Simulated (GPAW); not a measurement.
**Local fields in the dielectric function of BeS (F-43m)**

Aim: the dielectric function of BeS (F-43m), with and without local fields.

Method: LDA and many-body steps on it, plane waves, in GPAW 26.7.0.

The database entry behind the starting cell differs from later determinations by our own check (0.1 to 0.3 % short, probably kX units), so it need not match the best structure at ambient conditions.

### Step 1. Starting point

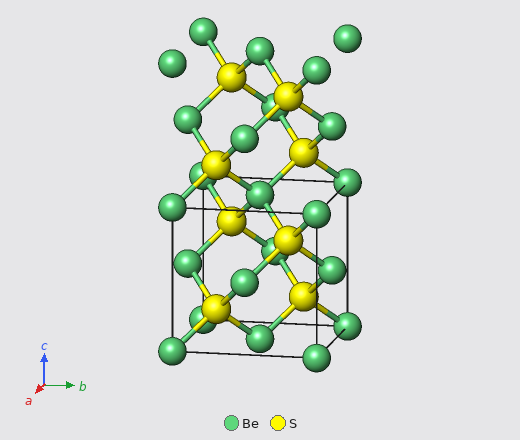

Start, viewed slightly off an axis; beryllium green, sulfur yellow. 1×1×2 cells are drawn. This picture shows the conventional cell, with its axes. Bonds to atoms that aren't drawn are left out. Some periodic images of atoms are drawn too.

Structure file:

```cif
data_structure
_symmetry_space_group_name_H-M 'P 1'
_symmetry_Int_Tables_number 1
_cell_length_a 3.4295
_cell_length_b 3.4295
_cell_length_c 3.4295
_cell_angle_alpha 60.000
_cell_angle_beta 60.000
_cell_angle_gamma 60.000
_cell_volume 28.52
loop_
_atom_site_label
_atom_site_type_symbol
_atom_site_fract_x
_atom_site_fract_y
_atom_site_fract_z
_atom_site_occupancy
Be1 Be 0.00000 0.00000 0.00000 1
S2 S 0.25000 0.25000 0.25000 1
```

The cell and positions come from the Crystallography Open Database and are kept as given unless a step says otherwise.

### Step 2. Empty states on the mesh, 10×10×10 mesh, 37 bands

This step: GPAW 26.7.0; DFT, LDA, plane waves, PAW.

The sums over transitions need many empty states on a uniform mesh; this step solves for them.

run.py reads:

```python
import json
import numpy as np
from gpaw.mpi import world
from gpaw import GPAW

calc = GPAW('gs.gpw').fixed_density(kpts={'size': (10, 10, 10), 'gamma': True},
    nbands=43,
    convergence={'bands': 37},
    txt='nscf.txt')
calc.write('full.gpw', mode='all')
res = {}
kpts = calc.get_ibz_k_points()
res['kpts'] = kpts
res['eigenvalues'] = [calc.get_eigenvalues(kpt=k) for k in range(len(kpts))]
res['n_electrons'] = calc.get_number_of_electrons()

if world.rank == 0:
    with open('result.json', 'w') as f:
        json.dump(res, f, default=lambda x: x.tolist())
```

Launch:

```sh
$ mpirun -n 4 gpaw python run.py
```

Numbers of over 12 decimals in the logs are rounded to 6 here.

The log of the run:

```text
Diagonalizing LCAO Hamiltonian
Converting LCAO to pw mode
convergence criteria:
- Maximum integral of absolute [eigenst]ate change: 4e-08 eV^2 / valence electron
maximum number of iterations: 100

SCF iterations
|iter     |     time |      energy | eigst |  dens |
|iter:   1|  |             | +4.17 |       |
|iter:   2|  |             | +2.82 |       |
|iter:   3|  |             | +1.77 |       |
[...]
|iter:  14|  |             | -6.66 |       |
|iter:  15|  |             | -7.07 |       |
|iter:  16|  |             | -7.47c|       |
SCF steps: 16
  __  _  _
 | _ |_)|_||  |
 |__||  | ||/\| - 26.7.0

Input parameters:
  mode=PW(ecut=600.0),
  convergence={'bands': 37},
  gpts=array([20, 20, 20]),
  kpts=MonkhorstPack(size=(10, 10, 10), gamma=True),
  maxiter=100,
  nbands=43,
  occupations=Occupations(name='fermi-dirac', width=0.001, fixmagmom=False),
  parallel={},
  xc=XC(name='LDA')
# Writing to full.gpw (mode='all')
  [... matrices ...]

timing:  # [seconds]
  Total: 0.043  # ━━━━━━━━━━━━━━━━━━━━━━━━━━━━━━━━━━━━━━━━━━━━━━━━━━━━━━━━━━━
```

The job ended after 9.5 s (4 MPI ranks of Arm Neoverse V2, shared host; peak memory 0.65 GiB).

Numbers from this step:

```yaml
gap: 2.896 eV
k_of_the_valence_top: 0, 0, 0
k_of_the_conduction_bottom: 0.5, 0.5, 0
least_direct_gap: 5.507 eV
k_points_computed: 47
lowest_point_of_the_top_converged_band_above_the_valence_top: 52.5801 eV
```

On this mesh the gap is 2.896 eV.

### Step 3. RPA response

The response function is computed on a frequency grid, with local fields up to the given cutoff.

This step: linear response, RPA, on LDA, plane waves, PAW.

run.py reads:

```python
import json
import numpy as np
from gpaw.mpi import world
from gpaw.response.df import DielectricFunction

df = DielectricFunction('full.gpw',
    ecut=50,
    nbands=37,
    eta=0.2,
    frequencies={'type': 'nonlinear', 'domega0': 0.05, 'omega2': 10.0},
    intraband=False,
    txt='df.txt')
res = {'optical': {}, 'eels': []}
for d in 'x':
    y0, y = df.get_dielectric_function(direction=d, xc='RPA', filename=None)
    res['optical'][d] = [y0.real, y0.imag, y.real, y.imag]
res['w'] = df.get_frequencies()
for q_c in [[0.1, 0, 0], [0.2, 0, 0], [0.5, 0, 0], [0.8, 0, 0], [1.2, 0, 0]]:
    res['eels'].append(df.get_eels_spectrum(q_c=q_c, xc='RPA', filename=None))

if world.rank == 0:
    with open('result.json', 'w') as f:
        json.dump(res, f, default=lambda x: x.tolist())
```

Launch:

```sh
$ mpirun -n 4 gpaw python run.py
```

The log of the run:

```text
Using integrator: PointIntegrator
NonLinearFrequencyDescriptor(from 0.000 to 71.529 eV, 362 points)
Nonperiodic BCs:  [False False False]
Using integrator: PointIntegrator
NonLinearFrequencyDescriptor(from 0.000 to 71.529 eV, 362 points)
Nonperiodic BCs:  [False False False]

Calculating chi0 body with:
    Ground state adapter containing:
    Number of spins: 1
    Number of kpoints: 1000
    Number of irreducible kpoints: 47
    Number of completely occupied states: 4
    Number of partially occupied states: 4
    Occupied states memory: 0.48828125 M / cpu

    Linear response parametrization:
    q_c: [0.0, 0.0, 0.0]
    Number of frequency points: 362
    Planewave cutoff: 50.0
    Number of bands: 37
    Number of planewaves: 15
    Broadening (eta): 0.2
    comm.size: 4
    kncomm.size: 4
    blockcomm.size: 1

    Memory estimate of potentially large arrays:
        chi0_wGG: 1.242828 M / cpu
Integrating chi0 body.

Symmetries of q_c:
    Direct symmetries (Uq -> q): 24
    Indirect symmetries (TUq -> q): 24
In total 48 allowed symmetries.

  [... matrices ...]
47 groups of equivalent kpoints. 95.3% reduction.

Integral kind: spectral function

Calculating chi0 optical extensions with:
    Ground state adapter containing:
    Number of spins: 1
    Number of kpoints: 1000
    Number of irreducible kpoints: 47
    Number of completely occupied states: 4
    Number of partially occupied states: 4
    Occupied states memory: 0.48828125 M / cpu

    Linear response parametrization:
    Number of frequency points: 362
    Planewave cutoff: 50.0
    Number of bands: 37
    Number of planewaves: 15
    Broadening (eta): 0.2
Integrating chi0 head and wings.

Symmetries of q_c:
    Direct symmetries (Uq -> q): 24
    Indirect symmetries (TUq -> q): 24
In total 48 allowed symmetries.

  [... matrices ...]
47 groups of equivalent kpoints. 95.3% reduction.

Integral kind: spectral function wings

Calculating chi0 body with:
    Ground state adapter containing:
    Number of spins: 1
    Number of kpoints: 1000
    Number of irreducible kpoints: 47
    Number of completely occupied states: 4
    Number of partially occupied states: 4
    Occupied states memory: 0.48828125 M / cpu

    Linear response parametrization:
    q_c: [0.1, 0.0, 0.0]
    Number of frequency points: 362
    Planewave cutoff: 50.0
    Number of bands: 37
    Number of planewaves: 18
    Broadening (eta): 0.2
    comm.size: 4
    kncomm.size: 4
    blockcomm.size: 1

    Memory estimate of potentially large arrays:
        chi0_wGG: 1.789673 M / cpu
Integrating chi0 body.

Symmetries of q_c:
    Direct symmetries (Uq -> q): 6
    Indirect symmetries (TUq -> q): 0
In total 6 allowed symmetries.

  [... matrices ...]
220 groups of equivalent kpoints. 78.0% reduction.

Integral kind: spectral function

[... 4 further calls ...]
```

It took 7 s on 4 MPI ranks; peak memory 0.78 GiB; 27 s of CPU time.

Numbers from this step:

```
ε at zero frequency           : 5.134
the same without local fields : 5.850
```

The static value is 5.13.

The ε₂ has structure finer than the step of the table below, so its rows give means over 2.5 eV, whole bins alone (the curve runs from 0 to 39.8 eV). Peaks (eV: height): xx, no local fields 6.80: 18.1; xx, local fields 6.80: 14.4.

RPA, broadening 0.2 eV. The ε₂ by photon energy; means over each step:

| photon energy (eV) | xx, no local fields | xx, local fields |
| --- | --- | --- |
| 2.5 | 0.138 | 0.110 |
| 5.0 | 3.47 | 2.69 |
| 7.5 | 12.7 | 10.2 |
| 10.0 | 3.71 | 3.65 |
| 12.5 | 1.62 | 1.72 |
| 15.0 | 0.825 | 1.02 |
| 17.5 | 0.465 | 0.612 |
| 20.0 | 0.303 | 0.461 |
| 22.5 | 0.122 | 0.277 |
| 25.0 | 0.0788 | 0.169 |
| 27.5 | 0.0494 | 0.126 |
| 30.0 | 0.0370 | 0.0953 |
| 32.5 | 0.0368 | 0.0784 |
| 35.0 | 0.0259 | 0.0447 |
| 37.5 | 0.0217 | 0.0322 |

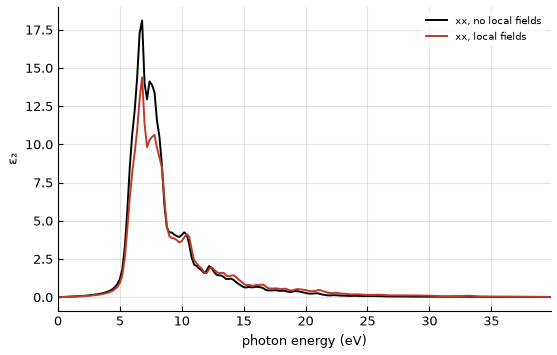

ε₂, plotted against photon energy.

The loss function, xx has structure finer than the step of the table below, so its rows give means over 2 eV, whole bins alone (the curve runs from 0 to 39.8 eV). Peaks (eV: height): 18.8: 2.26, 20.4: 2.39, 21.8: 2.97.

Optical limit, local fields. The loss function, xx by energy loss; means over each step:

| energy loss (eV) | loss function, xx |
| --- | --- |
| 2 | 0.00241 |
| 4 | 0.00628 |
| 6 | 0.0404 |
| 8 | 0.106 |
| 10 | 0.220 |
| 12 | 0.384 |
| 14 | 0.544 |
| 16 | 1.00 |
| 18 | 1.77 |
| 20 | 2.09 |
| 22 | 2.49 |
| 24 | 1.54 |
| 26 | 0.751 |
| 28 | 0.445 |
| 30 | 0.301 |
| 32 | 0.182 |
| 34 | 0.153 |
| 36 | 0.0782 |
| 38 | 0.0561 |

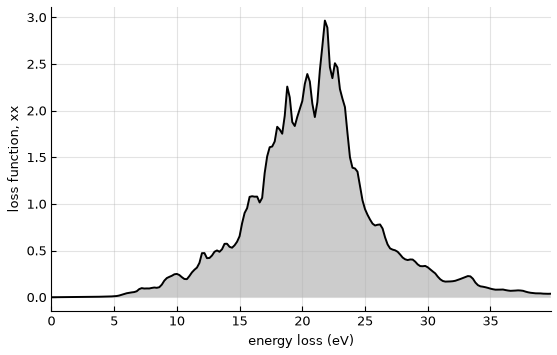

Loss function, xx against energy loss.

The -Im 1/eps(q) has structure finer than the step of the table below, so its rows give means over 5 eV, whole bins alone (the curve runs from 0 to 39.8 eV). Peaks (eV: height): q = 0.224 1/A 21.8: 2.96; q = 0.449 1/A 21.8: 2.77; q = 1.122 1/A 22.8: 1.74, 27.2: 1.35; q = 1.795 1/A 30.0: 0.962; q = 2.693 1/A 33.8: 0.408.

RPA, local fields; q along the first reciprocal vector. The -Im 1/eps(q) by energy loss; means over each step:

| energy loss (eV) | q = 0.224 1/A | q = 0.449 1/A | q = 1.122 1/A | q = 1.795 1/A | q = 2.693 1/A |
| --- | --- | --- | --- | --- | --- |
| 5 | 0.0236 | 0.0201 | 0.0113 | 0.0111 | 0.0155 |
| 10 | 0.219 | 0.186 | 0.118 | 0.119 | 0.104 |
| 15 | 0.757 | 0.701 | 0.376 | 0.174 | 0.119 |
| 20 | 2.12 | 1.93 | 0.975 | 0.408 | 0.149 |
| 25 | 1.31 | 1.41 | 1.41 | 0.671 | 0.226 |
| 30 | 0.294 | 0.344 | 0.817 | 0.847 | 0.307 |
| 35 | 0.109 | 0.116 | 0.258 | 0.573 | 0.363 |

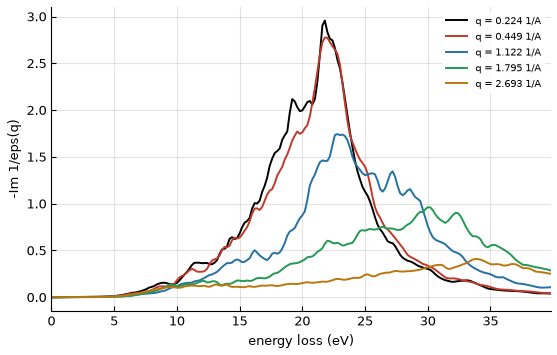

-Im 1/eps(q), plotted against energy loss.

### Step 4. ALDA response

This step: linear response, ALDA, on LDA, plane waves, PAW.

Edit run.py of step 3 so:

```diff
@@ -14,7 +14,7 @@
 for d in 'x':
-    y0, y = df.get_dielectric_function(direction=d, xc='RPA', filename=None)
+    y0, y = df.get_dielectric_function(direction=d, xc='ALDA', filename=None)
     res['optical'][d] = [y0.real, y0.imag, y.real, y.imag]
 res['w'] = df.get_frequencies()
-for q_c in [[0.1, 0, 0], [0.2, 0, 0], [0.5, 0, 0], [0.8, 0, 0], [1.2, 0, 0]]:
-    res['eels'].append(df.get_eels_spectrum(q_c=q_c, xc='RPA', filename=None))
+for q_c in [[0.5, 0, 0]]:
+    res['eels'].append(df.get_eels_spectrum(q_c=q_c, xc='ALDA', filename=None))
```

Launch:

```sh
$ mpirun -n 4 gpaw python run.py
```

The log of the run:

```text
Using integrator: PointIntegrator
NonLinearFrequencyDescriptor(from 0.000 to 71.529 eV, 362 points)
Nonperiodic BCs:  [False False False]
Using integrator: PointIntegrator
NonLinearFrequencyDescriptor(from 0.000 to 71.529 eV, 362 points)
Nonperiodic BCs:  [False False False]

Calculating chi0 body with:
    Ground state adapter containing:
    Number of spins: 1
    Number of kpoints: 1000
    Number of irreducible kpoints: 47
    Number of completely occupied states: 4
    Number of partially occupied states: 4
    Occupied states memory: 0.48828125 M / cpu

    Linear response parametrization:
    q_c: [0.0, 0.0, 0.0]
    Number of frequency points: 362
    Planewave cutoff: 50.0
    Number of bands: 37
    Number of planewaves: 15
    Broadening (eta): 0.2
    comm.size: 4
    kncomm.size: 4
    blockcomm.size: 1

    Memory estimate of potentially large arrays:
        chi0_wGG: 1.242828 M / cpu
Integrating chi0 body.

Symmetries of q_c:
    Direct symmetries (Uq -> q): 24
    Indirect symmetries (TUq -> q): 24
In total 48 allowed symmetries.

  [... matrices ...]
47 groups of equivalent kpoints. 95.3% reduction.

Integral kind: spectral function

Calculating chi0 optical extensions with:
    Ground state adapter containing:
    Number of spins: 1
    Number of kpoints: 1000
    Number of irreducible kpoints: 47
    Number of completely occupied states: 4
    Number of partially occupied states: 4
    Occupied states memory: 0.48828125 M / cpu

    Linear response parametrization:
    Number of frequency points: 362
    Planewave cutoff: 50.0
    Number of bands: 37
    Number of planewaves: 15
    Broadening (eta): 0.2
Integrating chi0 head and wings.

Symmetries of q_c:
    Direct symmetries (Uq -> q): 24
    Indirect symmetries (TUq -> q): 24
[...]
(0,0)   1.00000000  1.00000000  yes
      (1,-1)  0.00000000  0.00000000  yes
      (1,0)   0.00000000  0.00000000  yes
[...]
In total: 1.000000 of the surface norm square is covered on average
      In total: 1.000000 of the surface norm square could be covered on average

    RSHE of atom 1
      (l,m)   max weight  avg weight  included
[...]
In total: 0.999999 of the surface norm square is covered on average
      In total: 0.999999 of the surface norm square could be covered on average

  [... matrices ...]

Calculating chi0 body with:
    Ground state adapter containing:
    Number of spins: 1
    Number of kpoints: 1000
    Number of irreducible kpoints: 47
    Number of completely occupied states: 4
    Number of partially occupied states: 4
    Occupied states memory: 0.48828125 M / cpu

    Linear response parametrization:
    q_c: [0.5, 0.0, 0.0]
    Number of frequency points: 362
    Planewave cutoff: 50.0
    Number of bands: 37
    Number of planewaves: 22
    Broadening (eta): 0.2
    comm.size: 4
    kncomm.size: 4
    blockcomm.size: 1

    Memory estimate of potentially large arrays:
        chi0_wGG: 2.673462 M / cpu
Integrating chi0 body.

Symmetries of q_c:
    Direct symmetries (Uq -> q): 6
    Indirect symmetries (TUq -> q): 6
In total 12 allowed symmetries.

  [... matrices ...]
116 groups of equivalent kpoints. 88.4% reduction.

Integral kind: spectral function

Calculating ALDA kernel
Calculating f(G)
    Calculating PAW corrections

    RSHE of atom 0
      (l,m)   max weight  avg weight  included
[...]
In total: 1.000000 of the surface norm square is covered on average
      In total: 1.000000 of the surface norm square could be covered on average

    RSHE of atom 1
      (l,m)   max weight  avg weight  included
[...]
(4,1)   0.00000000  0.00000000  yes
      (4,2)   0.00000000  0.00000000  yes
[... further lines of this kind ...]
      In total: 0.999999 of the surface norm square is covered on average
      In total: 0.999999 of the surface norm square could be covered on average
```

Elapsed: 3.4 s, on 4 MPI ranks; peak memory 0.76 GiB.

Numbers from this step:

| Item | Value |
| --- | --- |
| ε at zero frequency | 5.290 |
| the same without local fields | 5.850 |

The static value is 5.29.

The ε₂ has structure finer than the step of the table below, so its rows give means over 2.5 eV, whole bins alone (the curve runs from 0 to 39.8 eV). Peaks (eV: height): xx, no local fields 6.80: 18.1; xx, local fields 6.80: 15.0.

ALDA, broadening 0.2 eV. Table of ε₂ by photon energy; means over each step:

| photon energy (eV) | xx, no local fields | xx, local fields |
| --- | --- | --- |
| 2.5 | 0.138 | 0.116 |
| 5.0 | 3.47 | 2.83 |
| 7.5 | 12.7 | 10.7 |
| 10.0 | 3.71 | 3.73 |
| 12.5 | 1.62 | 1.74 |
| 15.0 | 0.825 | 1.00 |
| 17.5 | 0.465 | 0.597 |
| 20.0 | 0.303 | 0.445 |
| 22.5 | 0.122 | 0.244 |
| 25.0 | 0.0788 | 0.149 |
| 27.5 | 0.0494 | 0.103 |
| 30.0 | 0.0370 | 0.0668 |
| 32.5 | 0.0368 | 0.0551 |
| 35.0 | 0.0259 | 0.0318 |
| 37.5 | 0.0217 | 0.0248 |

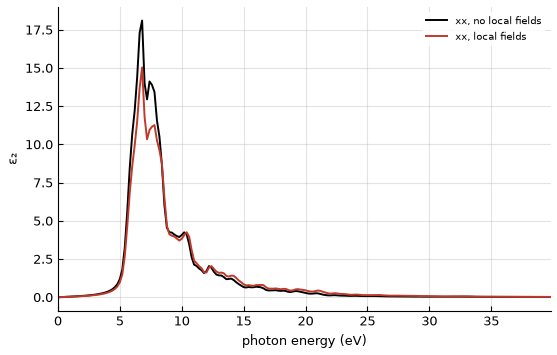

ε₂, plotted against photon energy.

### Step 5. RPA response, local-field cutoff (10×10×10 mesh, 37 bands, screening to 100 eV, broadening 0.2 eV)

This step: linear response, RPA, on LDA, plane waves, PAW.

Edit run.py of step 4 so:

```diff
@@ -6,3 +6,3 @@
 df = DielectricFunction('full.gpw',
-    ecut=50,
+    ecut=100,
     nbands=37,
@@ -14,3 +14,3 @@
 for d in 'x':
-    y0, y = df.get_dielectric_function(direction=d, xc='ALDA', filename=None)
+    y0, y = df.get_dielectric_function(direction=d, xc='RPA', filename=None)
     res['optical'][d] = [y0.real, y0.imag, y.real, y.imag]
@@ -18,3 +18,3 @@
 for q_c in [[0.5, 0, 0]]:
-    res['eels'].append(df.get_eels_spectrum(q_c=q_c, xc='ALDA', filename=None))
+    res['eels'].append(df.get_eels_spectrum(q_c=q_c, xc='RPA', filename=None))
```

Launch:

```sh
$ mpirun -n 4 gpaw python run.py
```

The log of the run:

```text
Using integrator: PointIntegrator
NonLinearFrequencyDescriptor(from 0.000 to 71.529 eV, 362 points)
Nonperiodic BCs:  [False False False]
Using integrator: PointIntegrator
NonLinearFrequencyDescriptor(from 0.000 to 71.529 eV, 362 points)
Nonperiodic BCs:  [False False False]

Calculating chi0 body with:
    Ground state adapter containing:
    Number of spins: 1
    Number of kpoints: 1000
    Number of irreducible kpoints: 47
    Number of completely occupied states: 4
    Number of partially occupied states: 4
    Occupied states memory: 0.48828125 M / cpu

    Linear response parametrization:
    q_c: [0.0, 0.0, 0.0]
    Number of frequency points: 362
    Planewave cutoff: 100.0
    Number of bands: 37
    Number of planewaves: 59
    Broadening (eta): 0.2
    comm.size: 4
    kncomm.size: 4
    blockcomm.size: 1

    Memory estimate of potentially large arrays:
        chi0_wGG: 19.227936 M / cpu
Integrating chi0 body.

Symmetries of q_c:
    Direct symmetries (Uq -> q): 24
    Indirect symmetries (TUq -> q): 24
In total 48 allowed symmetries.

  [... matrices ...]
47 groups of equivalent kpoints. 95.3% reduction.

Integral kind: spectral function

Calculating chi0 optical extensions with:
    Ground state adapter containing:
    Number of spins: 1
    Number of kpoints: 1000
    Number of irreducible kpoints: 47
    Number of completely occupied states: 4
    Number of partially occupied states: 4
    Occupied states memory: 0.48828125 M / cpu

    Linear response parametrization:
    Number of frequency points: 362
    Planewave cutoff: 100.0
    Number of bands: 37
    Number of planewaves: 59
    Broadening (eta): 0.2
Integrating chi0 head and wings.

Symmetries of q_c:
    Direct symmetries (Uq -> q): 24
    Indirect symmetries (TUq -> q): 24
In total 48 allowed symmetries.

  [... matrices ...]
47 groups of equivalent kpoints. 95.3% reduction.

Integral kind: spectral function wings

Calculating chi0 body with:
    Ground state adapter containing:
    Number of spins: 1
    Number of kpoints: 1000
    Number of irreducible kpoints: 47
    Number of completely occupied states: 4
    Number of partially occupied states: 4
    Occupied states memory: 0.48828125 M / cpu

    Linear response parametrization:
    q_c: [0.5, 0.0, 0.0]
    Number of frequency points: 362
    Planewave cutoff: 100.0
    Number of bands: 37
    Number of planewaves: 70
    Broadening (eta): 0.2
    comm.size: 4
    kncomm.size: 4
    blockcomm.size: 1

    Memory estimate of potentially large arrays:
        chi0_wGG: 27.066040 M / cpu
Integrating chi0 body.

Symmetries of q_c:
    Direct symmetries (Uq -> q): 6
    Indirect symmetries (TUq -> q): 6
In total 12 allowed symmetries.

  [... matrices ...]
116 groups of equivalent kpoints. 88.4% reduction.

Integral kind: spectral function
```

Elapsed: 4 s, on 4 MPI ranks; peak memory 0.85 GiB; 16 s of CPU time.

This step gave:

* ε at zero frequency: 5.025
* the same without local fields: 5.850

The static value is 5.03.

The ε₂ has structure finer than the step of the table below, so its rows give means over 5 eV, whole bins alone (the curve runs from 0 to 39.8 eV). Peaks (eV: height): xx, no local fields 6.8: 18.1; xx, local fields 6.8: 13.6.

RPA, broadening 0.2 eV. ε₂ against photon energy; means over each step:

| photon energy (eV) | xx, no local fields | xx, local fields |
| --- | --- | --- |
| 5 | 5.53 | 3.95 |
| 10 | 4.91 | 4.66 |
| 15 | 0.897 | 1.11 |
| 20 | 0.290 | 0.457 |
| 25 | 0.0782 | 0.170 |
| 30 | 0.0395 | 0.0924 |
| 35 | 0.0271 | 0.0576 |

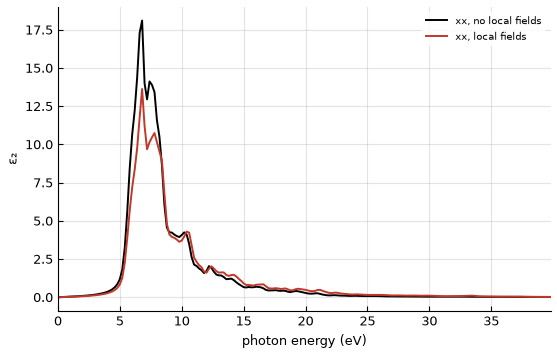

ε₂, plotted against photon energy.

(Continued in part 2 of 2.)

[Paths, hosts, dates, memory and timing lines, banners, echoed tables and standing remarks are left out of the program output.]

[Logs are printed without paths, hosts, clocks, repeated set-up lines and the standing remarks that a program may print on its own settings, such as how far it seeks lower states.]

[Runs of the session that timed out or met a known fault of the program may be left out.]

[Hosts, paths, dates, database ids (printed as entryN), source tags and the programs' standing remarks are cut or masked in the printed files.]
